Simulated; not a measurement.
# Run report: Ta₂O₅, single-point calculation

The run: single-point calculation of Ta₂O₅ (I4/mmm, 14 atoms in the cell). Method and program: DFT r2SCAN, scalar-relativistic, plane waves, PAW, no spin polarisation.

The structure derives from a Materials Project entry. It belongs to a series of runs on one base structure; here: the relaxed cell repeated 2 times. Figures and captions count atoms from 1; the log counts them from 0 in places.

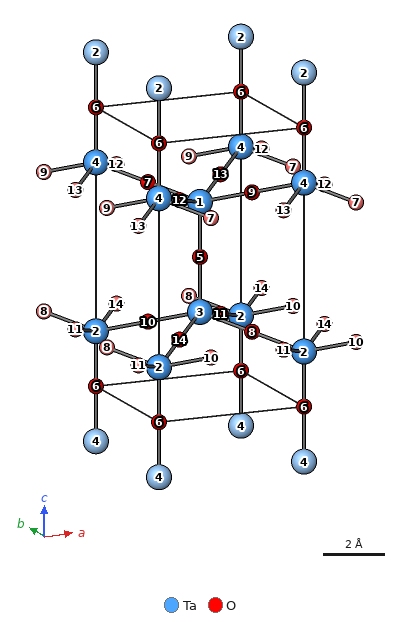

*The structure (ball-and-stick view of the cell of the calculation, set on other vectors, seen slightly off an axis; neighbours outside the cell are drawn fainter; atoms are numbered from 1 in the order of the input). An atom can appear more than once, as a periodic image.*

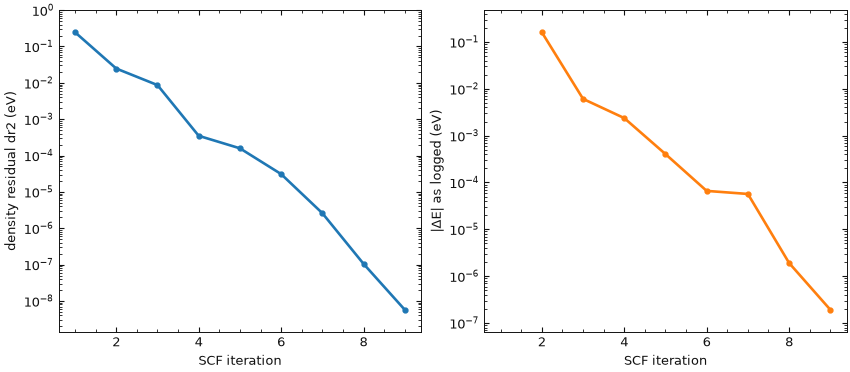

*Convergence of the self-consistent field: density residual dr2 and size of the energy change against the SCF iteration.*

The residual falls at every step.

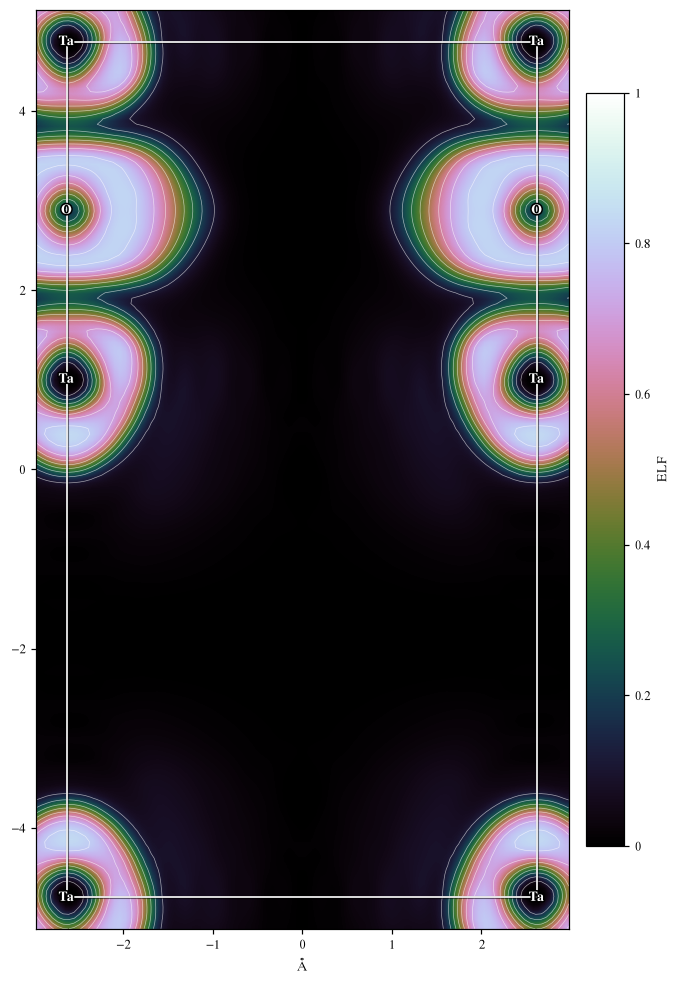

*Electron localisation function on the (010) plane of the conventional cell.*

Ta–O (1.88 Å): the ELF peaks at about 0.80 in the valence shell of O, 0.6 Å from its nucleus, and drops to about 0.25 between the two atoms. The strong features right at Ta lie inside the PAW spheres (semicore, d or f shells) and say nothing about bonding. The fields are those of the smooth PAW valence density.

These pictures come from the run below.

The input
```yaml
crystal:
  lattice:
    - [0.0, -5.2471117862, 0.0]
    - [-5.2471117862, 0.0, 0.0]
    - [0.0, 0.0, -9.5514212087]
  atoms:
    - { symbol: Ta, position: [0.5, 0.5, 0.3027527689] }
    - { symbol: Ta, position: [1.0, 1.0, 0.8027527689] }
    - { symbol: Ta, position: [0.5, 0.5, 0.6972472311] }
    - { symbol: Ta, position: [1.0, 1.0, 0.1972472311] }
    - { symbol: O, position: [0.5, 0.5, 0.5] }
    - { symbol: O, position: [1.0, 1.0, 0.0] }
    - { symbol: O, position: [0.25, 0.75, 0.25] }
    - { symbol: O, position: [0.75, 0.25, 0.75] }
    - { symbol: O, position: [0.75, 0.25, 0.25] }
    - { symbol: O, position: [0.25, 0.75, 0.75] }
    - { symbol: O, position: [0.25, 0.25, 0.75] }
    - { symbol: O, position: [0.75, 0.75, 0.25] }
    - { symbol: O, position: [0.25, 0.25, 0.25] }
    - { symbol: O, position: [0.75, 0.75, 0.75] }
basis:
  ecutwfc: 500
kpoints:
  mp_grid: { grid: [4, 4, 4] }
hamiltonian:
  xc: r2scan
scf:
  occupations: { method: gaussian, width: 0.05 }
output:
  forces: true
  stress: true
  eigenvalues: true
  write_density: true
  write_potential: true
  elf: true
  volumetric_format: npy
```

Launched with:
```bash
dft run input.yaml --threads 2 --pin off --max-ram 5120MiB --backend cpu --events-out ev --progress --plain --runs-dir out
```

What the program printed
```
Engine: dft, x86_64-unknown-linux-gnu
Pseudopotentials: kind: paw
Pseudopotential: Ta, paw, valence charge 13, recommended cutoff 500 eV (meta_gga), Ta.paw
Pseudopotential: O, paw, valence charge 6, recommended cutoff 500 eV (meta_gga), O.paw
Functional definition: r2SCAN
  parameter k0 = 0.174
  parameter k1 = 0.065
  parameter a1 = 4.9479
  exchange = r2scan_x(k0 = k0, k1 = k1, a1 = a1)
  correlation = r2scan_c
Crystal: 14 atoms, lattice volume = 262.971 Å³
Basis set: ecut = 500 eV, 6695 PW (Γ), exchange–correlation on 160×160×288 points (64 copies of the dense FFT grid, shifted against one another)
Bands: 70, of which v1, the nominal top of the filled ones, is band 56 counted from 1 (55 counted from 0)
Symmetry: 32 space group operations
Space group: I4/mmm (ITA 139), of the structure as read, at distance tolerance 6.4e-5 Å
k-points: 18 of 64
Non-local potential: Ta, projectors of the file, l = 0: 3, l = 1: 2, l = 2: 2, l = 3: 1
Non-local potential: O, projectors of the file, l = 0: 2, l = 1: 2, l = 2: 1
PAW form: soft (Blöchl's): semilocal exchange-correlation on the pseudo side does not see the compensation charge
PAW frozen core: Ta, regenerated for the run's functional (the file was generated under x = pbe(κ = 0.804, μ = 0.2195149727645171), c = pbe(β = 0.06672455060314922))
PAW frozen core: O, regenerated for the run's functional (the file was generated under x = pbe(κ = 0.804, μ = 0.2195149727645171), c = pbe(β = 0.06672455060314922))
PAW one-centre angular grid: Ta, 590 points (default); XC on 160 Gauss nodes
PAW one-centre angular grid: O, 302 points (default); XC on 160 Gauss nodes
Initial density: superposition of atomic densities (neutral atoms: chi_scale 0, normalization atom), corrected by the library's trained network
Initial wavefunctions: pseudopotential atomic-orbital guess
Functional: x = r2scan, c = r2scan; τ floored in thin density (d = 2e-4 eV/Å³)
SCF iter   1: F=—  HF=-45477.715335 eV  |F-HF|=—  |Δ(HF+E_count)|=         —  Δρ=9.51e-3  dr2=2.46e-1  dr2_τ=9.48e-1  ethr=1.77e-3  ⟨swp⟩=6.0  Hψ=4866  notcnv=0  defer=12
preconditioner: auto → Resta (q_TF=auto, 2.367 Å⁻¹)  ε∞=3.8  [insulator: Δε(μ)=2.337 eV  Ē_g=12.220 eV  σ=0.050 eV  W_gap=1.00  n_scr=54 (ndim 8)  ℏωp=20.5 eV  f_vac=0.310  D(μ)=0.00/eV (n_scr^D=0)  ε∞_Penn≈3.8]
SCF iter   2: F=—  HF=-45477.875890 eV  |F-HF|=—  |Δ(HF+E_count)|=   1.61e-1  Δρ=5.15e-3  dr2=2.47e-2  dr2_τ=1.41e-2  ethr=2.19e-4  ⟨swp⟩=2.2  Hψ=2296  notcnv=0  defer=140
SCF iter   3: F=—  HF=-45477.881977 eV  |F-HF|=—  |Δ(HF+E_count)|=   6.09e-3  Δρ=2.38e-3  dr2=8.67e-3  dr2_τ=8.76e-4  ethr=2.21e-5  ⟨swp⟩=2.6  Hψ=1832  notcnv=0  defer=140
SCF iter   4: F=—  HF=-45477.884349 eV  |F-HF|=—  |Δ(HF+E_count)|=   2.37e-3  Δρ=3.01e-4  dr2=3.49e-4  dr2_τ=2.10e-5  ethr=7.74e-6  ⟨swp⟩=2.1  Hψ=1818  notcnv=0  defer=140
SCF iter   5: F=—  HF=-45477.884753 eV  |F-HF|=—  |Δ(HF+E_count)|=   4.04e-4  Δρ=2.38e-4  dr2=1.58e-4  dr2_τ=1.55e-5  ethr=3.11e-7  ⟨swp⟩=2.1  Hψ=1768  notcnv=0  defer=140
SCF iter   6: F=—  HF=-45477.884820 eV  |F-HF|=—  |Δ(HF+E_count)|=   6.61e-5  Δρ=9.90e-5  dr2=3.09e-5  dr2_τ=2.70e-6  ethr=1.41e-7  ⟨swp⟩=2.0  Hψ=1788  notcnv=0  defer=140
SCF iter   7: F=—  HF=-45477.884763 eV  |F-HF|=—  |Δ(HF+E_count)|=   5.69e-5  Δρ=2.62e-5  dr2=2.60e-6  dr2_τ=1.43e-7  ethr=2.76e-8  ⟨swp⟩=2.0  Hψ=1632  notcnv=0  defer=140
SCF iter   8: F=—  HF=-45477.884765 eV  |F-HF|=—  |Δ(HF+E_count)|=   1.91e-6  Δρ=5.15e-6  dr2=1.05e-7  dr2_τ=5.68e-9  ethr=2.33e-9  ⟨swp⟩=2.0  Hψ=1590  notcnv=0  defer=140
SCF iter   9: F=-45477.884765 eV  HF=-45477.884765 eV  |F-HF|=3.59e-9  |Δ(HF+E_count)|=   1.92e-7  Δρ=1.28e-6  dr2=5.73e-9  dr2_τ=2.79e-10  ethr=8.93e-11  ⟨swp⟩=15.3  Hψ=8930  notcnv=0
SCF 1 converged in 9 iterations: F = -45477.884765 eV  dr2 = 5.73e-9
  greatest PAW one-centre occupation: 0.998 electrons in one spin orbital (limit 2), on the Ta atom at site 3 (counted from 0), in its partial waves of l = 0
SCF converged after 9 iterations
Free energy (F): -45477.884765 eV
Harris-Foulkes:  -45477.884765 eV  (|F-HF|=3.59e-9)
Internal energy: -45477.884765 eV  (E = F + TS)
E sigma→0 (E₀):  -45477.884765 eV
Fermi energy:    5.126136 eV
--- Per-component energies (eV) ---
  E_band       = -1566.947397
  E_kinetic    = 3212.331679
  E_local      = -11449.573243  (includes V_loc(G=0)·N_el)
  E_nonlocal   = 535.290553
  E_hartree    = 4405.042638
  E_xc         = -1542.755843
  E_vxc        = -1933.988782  (∫ρ·V_xc dr)
  E_paw        = -35295.052705  (= ΣΔE_a)
  E_vpaw       = -855.314856  (= ΣTr[D̂ρ^β])
  E_aug_tail   = 0.010399  (compensation charges beyond the density's cutoff)
  E_vtau       = 114.215191  (kinetic-family band-sum trace: ∫τ·v_τ [+ j·A + Jᵃ·Aᵃ] dr)
  E_ewald      = -5339.833713
  E_core_change = -3.344530  (= ΣΔE_core)
  E_smearing   = -0.000000  (= −TS)
  E_closure    = 0.000000  (closes the sum)
  Σ components = -45477.884765   (vs F -45477.884765, Δ=0.00e0)
--- Forces (eV/Å), atoms counted from 1 ---
  atom   1  Ta     0.00000000     0.00000000     0.00525339
  atom   2  Ta     0.00000000     0.00000000     0.00525339
  atom   3  Ta     0.00000000     0.00000000    -0.00525339
  atom   4  Ta     0.00000000     0.00000000    -0.00525339
  atom   5  O     -0.00000000     0.00000000     0.00000000
  atom   6  O     -0.00000000    -0.00000000     0.00000000
  atom   7  O      0.00000000    -0.00000000    -0.00000000
  atom   8  O      0.00000000    -0.00000000    -0.00000000
  atom   9  O      0.00000000     0.00000000     0.00000000
  atom  10  O      0.00000000     0.00000000     0.00000000
  atom  11  O      0.00000000     0.00000000    -0.00000000
  atom  12  O      0.00000000     0.00000000    -0.00000000
  atom  13  O      0.00000000     0.00000000    -0.00000000
  atom  14  O      0.00000000     0.00000000    -0.00000000
  max |Σ_I F_I| component: 1.36e-19 eV/Å
--- Stress (GPa, compression-positive) ---
       -0.007431       0.000000       0.000000
       -0.000000      -0.007431       0.000000
        0.000000       0.000000       0.031741
  P = ⅓ Tr σ = 0.0056 GPa (0.056 kbar)
--- Band table (eV; the first three rows and the last of 18) ---
  k-point 0: bands = ["-66.0726", "-66.0720", "-66.0711", "-66.0704", "-32.2568", "-32.2474", "-32.1448", "-32.1348", "-32.0173", "-32.0173", "-32.0131", "-32.0131", "-31.8838", "-31.8838", "-31.8796", "-31.8796", "-15.6818", "-15.5333", "-15.1616", "-15.0098", "-14.5406", "-14.5387", "-13.5547", "-13.5547", "-13.5519", "-13.5519", "-2.5148", "-2.5041", "-2.3484", "-2.2401", "-2.2222", "-2.1662", "-1.4308", "-1.4043", "-1.2969", "-1.2969", "-0.4089", "-0.4089", "-0.2701", "-0.2701", "0.3210", "0.7685", "0.7837", "0.7837", "1.7262", "1.7262", "2.0002", "2.0002", "2.5121", "2.5563", "2.7962", "2.7962", "2.8528", "2.8528", "4.0497", "4.0505", "6.1997", "6.3242", "6.4884", "6.4884", "7.0562", "8.3367", "8.3367", "8.7561", "9.4563", "9.5521", "9.7078", "9.7078", "10.4355", "10.5785"]
  k-point 1: bands = ["-66.0726", "-66.0721", "-66.0709", "-66.0705", "-32.2555", "-32.2489", "-32.1433", "-32.1362", "-32.0167", "-32.0167", "-32.0138", "-32.0138", "-31.8832", "-31.8832", "-31.8802", "-31.8802", "-15.6645", "-15.5616", "-15.1328", "-15.0276", "-14.5403", "-14.5390", "-13.5543", "-13.5543", "-13.5523", "-13.5523", "-2.5132", "-2.5056", "-2.3395", "-2.2720", "-2.2013", "-2.1705", "-1.4270", "-1.4082", "-1.2309", "-1.2309", "-0.7346", "-0.7346", "0.0886", "0.0886", "0.3876", "0.7036", "0.7049", "0.7049", "1.7505", "1.7505", "1.9412", "1.9412", "2.5185", "2.5498", "2.7999", "2.7999", "2.8372", "2.8372", "4.0498", "4.0504", "6.2178", "6.3057", "6.7034", "6.7034", "7.2806", "7.9302", "7.9302", "8.7959", "8.8840", "9.5378", "10.0785", "10.0785", "10.5366", "10.5958"]
  k-point 2: bands = ["-66.0724", "-66.0724", "-66.0707", "-66.0707", "-32.2523", "-32.2523", "-32.1396", "-32.1396", "-32.0153", "-32.0153", "-32.0153", "-32.0153", "-31.8817", "-31.8817", "-31.8817", "-31.8817", "-15.6180", "-15.6180", "-15.0752", "-15.0752", "-14.5397", "-14.5397", "-13.5533", "-13.5533", "-13.5533", "-13.5533", "-2.5094", "-2.5094", "-2.3124", "-2.3124", "-2.1825", "-2.1825", "-1.4176", "-1.4176", "-1.0379", "-1.0379", "-1.0379", "-1.0379", "0.4621", "0.4621", "0.4621", "0.4621", "0.5464", "0.5464", "1.8282", "1.8282", "1.8282", "1.8282", "2.5341", "2.5341", "2.8132", "2.8132", "2.8132", "2.8132", "4.0501", "4.0501", "6.2616", "6.2616", "7.2527", "7.2527", "7.2527", "7.2527", "7.9113", "7.9113", "9.2074", "9.2074", "10.6382", "10.6382", "10.6589", "10.6589"]
  k-point 17: bands = ["-66.0718", "-66.0718", "-66.0712", "-66.0712", "-32.2520", "-32.2520", "-32.1397", "-32.1397", "-32.0221", "-32.0221", "-32.0221", "-32.0221", "-31.8759", "-31.8759", "-31.8759", "-31.8759", "-15.5825", "-15.5825", "-14.8238", "-14.8238", "-14.7693", "-14.7693", "-13.5976", "-13.5976", "-13.5976", "-13.5976", "-2.3902", "-2.3902", "-2.3821", "-2.3821", "-2.2653", "-2.2653", "-1.0056", "-1.0056", "-1.0056", "-1.0056", "0.7284", "0.7284", "0.7284", "0.7284", "0.8034", "0.8034", "0.8136", "0.8136", "1.4157", "1.4157", "1.5324", "1.5324", "1.7984", "1.7984", "1.7984", "1.7984", "1.8469", "1.8469", "1.8469", "1.8469", "7.3047", "7.3047", "7.3047", "7.3047", "8.7467", "8.7467", "9.2026", "9.2026", "9.2853", "9.2853", "9.7029", "9.7029", "10.5888", "10.5888"]
```

Results in brief

| quantity | value |
| --- | --- |
| outcome | converged |
| space group (tolerance 0.01 Å) | I4/mmm (139) |
| electrons treated | 112 |
| free energy | −45477.8848 eV |
| Fermi energy | 5.126 eV |
| gap on the k-point mesh | 2.15 eV |
| pressure | 0.01 GPa |
| largest force (length of the vector) | 0.005 eV/Å |
| hardware | 2 threads of AMD EPYC (Zen 5), 32 GiB of memory available, shared host |
| wall time | 9.3 s (CPU time 18 s) |
| peak memory | 1.2 GiB |

Remarks

Spin–orbit coupling is left out, which matters for Ta.
